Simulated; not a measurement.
# Geometry relaxation of Ti₆Br (part 1 of 2)

Ti₆Br (slab, 7 atoms in the cell), computed with DFT LDA, scalar-relativistic, plane waves, PAW, PAW set soft_1, no spin polarisation.

The structure derives from an entry of the Crystallography Open Database. The input holds or restrains some coordinates. Forces given for the steps count only the free coordinates. Figures and captions count atoms from 1; the log counts them from 0 in places.

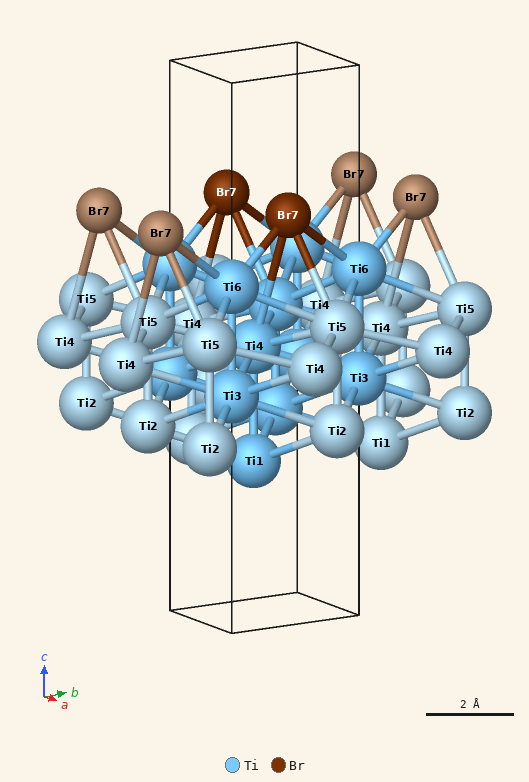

The input geometry (ball-and-stick view of the cell of the calculation, with the vacuum cut short, seen slightly off an axis; neighbours outside the cell are drawn fainter; atoms are numbered from 1 in the order of the input). An atom can appear more than once, as a periodic image.

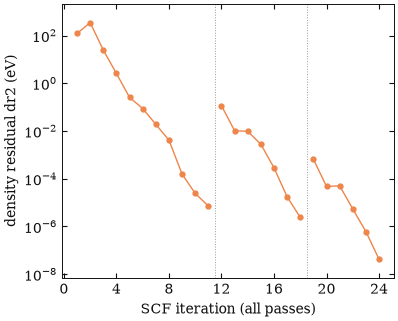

Convergence of the self-consistent field: density residual dr2 against the SCF iteration. The dotted lines part the SCF passes of the relaxation: geometry steps, rejected trials and re-solves on a re-selected basis. The passes take 11, 7 and 6 iterations.

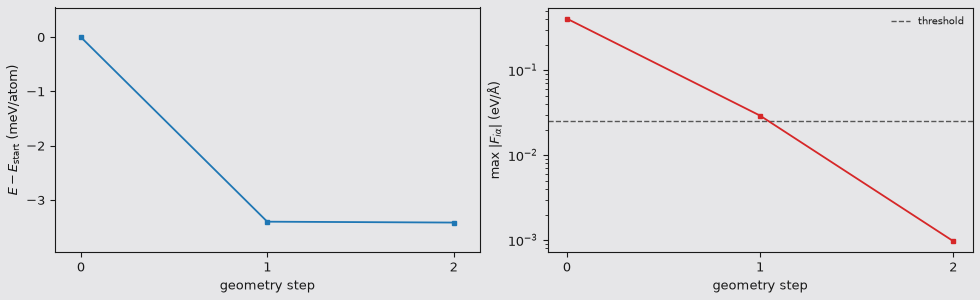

Progress of the restrained relaxation, step by step (the first geometry is step 0 here and step 1 in the log).

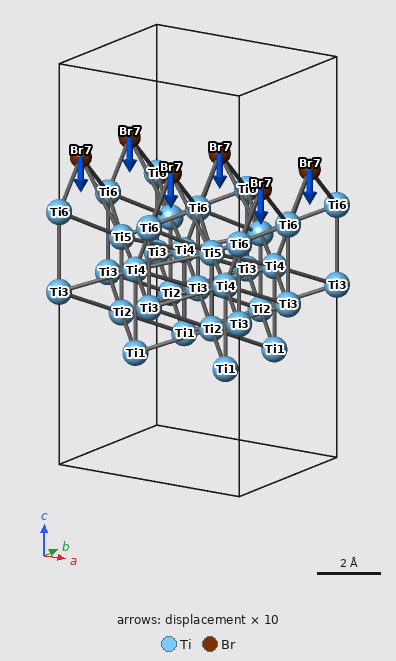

The starting structure with the displacements as blue arrows, magnified 10 times (ball-and-stick view of the 2 × 2 repeat of the cell, with the vacuum cut short, seen slightly off an axis). Over 2 geometry steps the energy falls by 3.4 meV per atom. The largest force component goes from 0.41 to 0.00097 eV/Å. The atom that moves furthest is Br7 (0.11 Å). Ti stays in place. The cell doesn't change. Among the contacts that change: Ti4–Br7 3.460 → 3.354 Å, Ti5–Br7 2.850 → 2.750 Å, Ti6–Br7 2.481 → 2.415 Å. Among the angles that change: Br7–Ti6–Br7 112.5° → 116.6°, Ti6–Br7–Ti6 112.5° → 116.6°, Ti5–Br7–Ti6 62.6° → 65.0°. (Atoms are counted from 1 in the order of the input.)

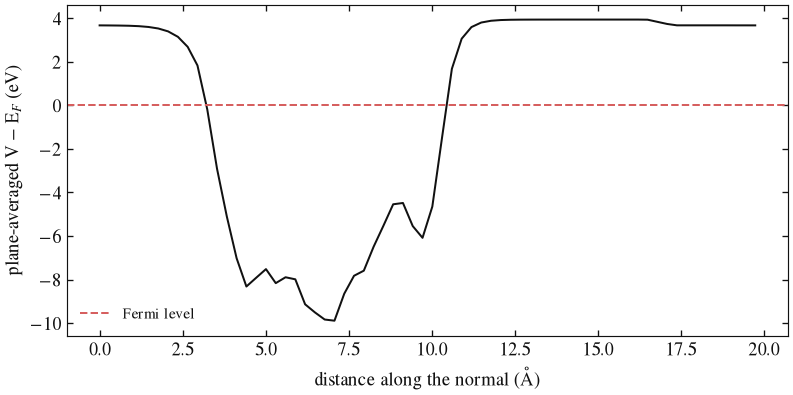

Plane average of the electrostatic potential energy of an electron across the cell, from the Fermi level. The vacuum level lies 3.94 eV above the Fermi level on the upper side and 3.67 eV on the lower.

These pictures come from the run below.

The input
```yaml
crystal:
  lattice:
    - [4.4761187351, 0.0, 0.0]
    - [-2.2380593676, 3.876432535, 0.0]
    - [0.0, 0.0, 19.8888628731]
  atoms:
    - { symbol: Ti, position: [0.6666666667, 0.3333333333, 0.2011175815] }
    - { symbol: Ti, position: [0.3333333333, 0.6666666667, 0.2470570561] }
    - { symbol: Ti, position: [0.0, 0.0, 0.2929965307] }
    - { symbol: Ti, position: [0.6666666667, 0.3333333333, 0.3354724084] }
    - { symbol: Ti, position: [0.3333333333, 0.6666666667, 0.3692119859] }
    - { symbol: Ti, position: [0.0, 0.0, 0.4217869532] }
    - { symbol: Br, position: [0.0, 0.4444444444, 0.4963407073] }
basis:
  ecutwfc: 420
kpoints:
  mp_grid: { grid: [6, 6, 1] }
hamiltonian:
  xc: lda
  pseudopotentials: { kind: paw, paw: { folder: soft_1 } }
scf:
  occupations: { method: gaussian, width: 0.1 }
output:
  forces: true
  eigenvalues: true
relax:
  adjacent_minimum: "off"
  f_tol: 0.025
  max_steps: 16
  constraints: [{ sites: [0, 1, 2, 3, 4, 5] }, { sites: [6], fix: xy }]
efield:
  axis: 3
  dipole_correction: true
  ramp_width: 0.04
```

Run as:
```bash
dft run input.yaml --threads 1 --pin off --max-ram 3072MiB --backend cpu --events-out ev --progress --plain --runs-dir out
```

The program's output
```
Warning: [file] the record states the generating functional pbe (its physics header spells it `PBE`), which answers neither for hamiltonian.xc's functional nor for the lda family's — results may be inconsistent (PPs are generated against a specific XC)
Warning: [file] the record states the generating functional pbe (its physics header spells it `PBE`), which answers neither for hamiltonian.xc's functional nor for the lda family's — results may be inconsistent (PPs are generated against a specific XC)
Engine: dft, aarch64-unknown-linux-gnu
Pseudopotentials: kind: paw
Pseudopotential: Ti, paw, valence charge 12, recommended cutoff 420 eV (normal), [file]
Pseudopotential: Br, paw, valence charge 7, recommended cutoff 420 eV (normal), [file]
Functional definition: SPW92
  exchange = slater_x
  correlation = pw_c
Crystal: 7 atoms, lattice volume = 345.099 Å³
Basis set: ecut = 420 eV, 6769 PW (Γ)
Bands: 48, of which v1, the nominal top of the filled ones, is band 40 counted from 1 (39 counted from 0)
Symmetry: 1 space group operations
Space group: P1 (ITA 1), of the structure as read, at distance tolerance 7.0e-5 Å
k-points: 20 of 36 (time reversal used)
Non-local potential: Ti, projectors of the file, l = 0: 3, l = 1: 2, l = 2: 3, l = 3: 1
Non-local potential: Br, projectors of the file, l = 0: 2, l = 1: 2, l = 2: 2
PAW form: soft (Blöchl's): semilocal exchange-correlation on the pseudo side does not see the compensation charge
PAW frozen core: Ti, regenerated for the run's functional, and the local potential with it (the file was generated under x = pbe(κ = 0.804, μ = 0.2195149727645171), c = pbe(β = 0.06672455060314922))
PAW frozen core: Br, regenerated for the run's functional, and the local potential with it (the file was generated under x = pbe(κ = 0.804, μ = 0.2195149727645171), c = pbe(β = 0.06672455060314922))
PAW one-centre angular grid: Ti, 590 points (default); XC on 64 Gauss nodes
PAW one-centre angular grid: Br, 110 points (default); XC on 64 Gauss nodes
Initial density: superposition of atomic densities (neutral atoms: chi_scale 0, normalization atom)
Initial wavefunctions: pseudopotential atomic-orbital guess
Functional: x = slater, c = lda
SCF iter   1: F=—  HF=-17404.135103 eV  |F-HF|=—  |Δ(HF+E_count)|=         —  Δρ=7.07e-2  dr2=1.22e2  ethr=3.10e-3  p=0.000 e·Å  D=3.11e-6 V/Å  ΔV_dip=-0.00 eV  dr2_dipole=3.04e-1  V_vac-E_F(+/−)=8.84/8.84 eV  ⟨swp⟩=10.1  Hψ=5192  notcnv=0
efield: sawtooth ramp at fractional position 0.8287 (placed from the atoms, in the widest stretch of the axis that holds none; the zero of the levels goes with the place), width 0.0400; the density the first Hamiltonian is built on has a dipole p = 0.000 e·Å; the dipole correction subtracts the counter field D = 3.11e-6 V/Å, which shifts the + side's vacuum level by -0.00 eV against the − side's; the planar-averaged density in the ramp window peaks in size at 2.2e-6 e/Å³
preconditioner: auto → LDOS  [metal: Δε(μ)=0.057 eV  Ē_g=3.827 eV  σ=0.100 eV  W_gap=0.29  n_scr=66 (ndim 8)  ℏωp=11.1 eV  f_vac=0.541  D(μ)=7.28/eV (n_scr^D=54)  β→1.0]
SCF iter   2: F=—  HF=-17408.682949 eV  |F-HF|=—  |Δ(HF+E_count)|=    4.55e0  Δρ=1.76e-1  dr2=3.45e2  ethr=3.10e-3  p=-0.154 e·Å  D=-8.08e-2 V/Å  ΔV_dip=1.61 eV  dr2_dipole=7.64e-1  V_vac-E_F(+/−)=3.56/1.95 eV  ⟨swp⟩=10.3  Hψ=4766  notcnv=0  defer=46  recentre
SCF iter   3: F=—  HF=-17394.591283 eV  |F-HF|=—  |Δ(HF+E_count)|=    1.41e1  Δρ=4.24e-2  dr2=2.46e1  ethr=3.10e-3  p=0.014 e·Å  D=7.13e-3 V/Å  ΔV_dip=-0.14 eV  dr2_dipole=2.24e-1  V_vac-E_F(+/−)=6.00/6.14 eV  ⟨swp⟩=8.1  Hψ=4104  notcnv=0  defer=46
SCF iter   4: F=—  HF=-17392.934431 eV  |F-HF|=—  |Δ(HF+E_count)|=    1.66e0  Δρ=1.68e-2  dr2=2.56e0  ethr=3.10e-3  p=-0.042 e·Å  D=-2.18e-2 V/Å  ΔV_dip=0.43 eV  dr2_dipole=1.38e-3  V_vac-E_F(+/−)=4.64/4.21 eV  ⟨swp⟩=4.6  Hψ=1807  notcnv=0  defer=36
SCF iter   5: F=—  HF=-17392.745529 eV  |F-HF|=—  |Δ(HF+E_count)|=   1.89e-1  Δρ=6.00e-3  dr2=2.56e-1  ethr=3.10e-3  p=-0.065 e·Å  D=-3.40e-2 V/Å  ΔV_dip=0.68 eV  dr2_dipole=9.77e-6  V_vac-E_F(+/−)=4.36/3.68 eV  ⟨swp⟩=4.0  Hψ=1456  notcnv=0  defer=30
SCF iter   6: F=—  HF=-17392.739056 eV  |F-HF|=—  |Δ(HF+E_count)|=   6.47e-3  Δρ=3.07e-3  dr2=8.74e-2  ethr=3.25e-4  p=-0.064 e·Å  D=-3.34e-2 V/Å  ΔV_dip=0.66 eV  dr2_dipole=1.20e-4  V_vac-E_F(+/−)=4.21/3.55 eV  ⟨swp⟩=2.6  Hψ=1407  notcnv=0  defer=29
SCF iter   7: F=—  HF=-17392.735723 eV  |F-HF|=—  |Δ(HF+E_count)|=   3.33e-3  Δρ=1.41e-3  dr2=1.90e-2  ethr=1.11e-4  p=-0.055 e·Å  D=-2.90e-2 V/Å  ΔV_dip=0.58 eV  dr2_dipole=1.03e-3  V_vac-E_F(+/−)=4.20/3.62 eV  ⟨swp⟩=1.7  Hψ=1076  notcnv=0  defer=29
SCF iter   8: F=—  HF=-17392.734995 eV  |F-HF|=—  |Δ(HF+E_count)|=   7.29e-4  Δρ=5.74e-4  dr2=4.12e-3  ethr=2.40e-5  p=-0.053 e·Å  D=-2.77e-2 V/Å  ΔV_dip=0.55 eV  dr2_dipole=4.68e-4  V_vac-E_F(+/−)=4.21/3.65 eV  ⟨swp⟩=1.6  Hψ=980  notcnv=0  defer=29
SCF iter   9: F=—  HF=-17392.735207 eV  |F-HF|=—  |Δ(HF+E_count)|=   2.13e-4  Δρ=1.39e-4  dr2=1.57e-4  ethr=5.21e-6  p=-0.051 e·Å  D=-2.67e-2 V/Å  ΔV_dip=0.53 eV  dr2_dipole=2.09e-6  V_vac-E_F(+/−)=4.19/3.66 eV  ⟨swp⟩=1.9  Hψ=1175  notcnv=0  defer=29
SCF iter  10: F=—  HF=-17392.735213 eV  |F-HF|=—  |Δ(HF+E_count)|=   5.61e-6  Δρ=4.94e-5  dr2=2.42e-5  ethr=1.99e-7  p=-0.051 e·Å  D=-2.66e-2 V/Å  ΔV_dip=0.53 eV  dr2_dipole=1.25e-6  V_vac-E_F(+/−)=4.20/3.67 eV  ⟨swp⟩=2.4  Hψ=1251  notcnv=0  defer=29
SCF iter  11: F=-17392.735211 eV  HF=-17392.735217 eV  |F-HF|=6.54e-6  |Δ(HF+E_count)|=   4.18e-6  Δρ=2.68e-5  dr2=7.17e-6  ethr=1.98e-8  p=-0.050 e·Å  D=-2.64e-2 V/Å  ΔV_dip=0.53 eV  dr2_dipole=6.18e-7  V_vac-E_F(+/−)=4.20/3.67 eV  ⟨swp⟩=24.3  Hψ=5477  notcnv=0
SCF 1 converged in 11 iterations: F = -17392.735211 eV  dr2 = 7.17e-6
  greatest PAW one-centre occupation: 0.998 electrons in one spin orbital (limit 2), on the Ti atom at site 0 (counted from 0), in its partial waves of l = 0
relax step   1: F+E_penalty+E_count = -17392.73521066 eV  Δ(F+E_penalty+E_count) = +0.000e0 eV  max|allowed force component| = 4.055e-1 eV/Å  Δτ_max = 0.0000 Å  (11 SCF iters, dr2 threshold 1.56e-5 eV, accepted)
Initial density: handed on by an earlier stage of this run
Initial wavefunctions: those handed on with the density
iter 1 solved again at ethr=1.30e-4 eV; its pass at ethr=3.10e-3 eV (dr2=1.03e-1 eV) is discarded
```

The LDA relaxation behind this (7 atoms in its input) needed 3.5 min of wall time on one thread of Arm Neoverse N1, with a peak memory of 0.56 GiB. The host was shared, so the time is rough. The program was a development build.
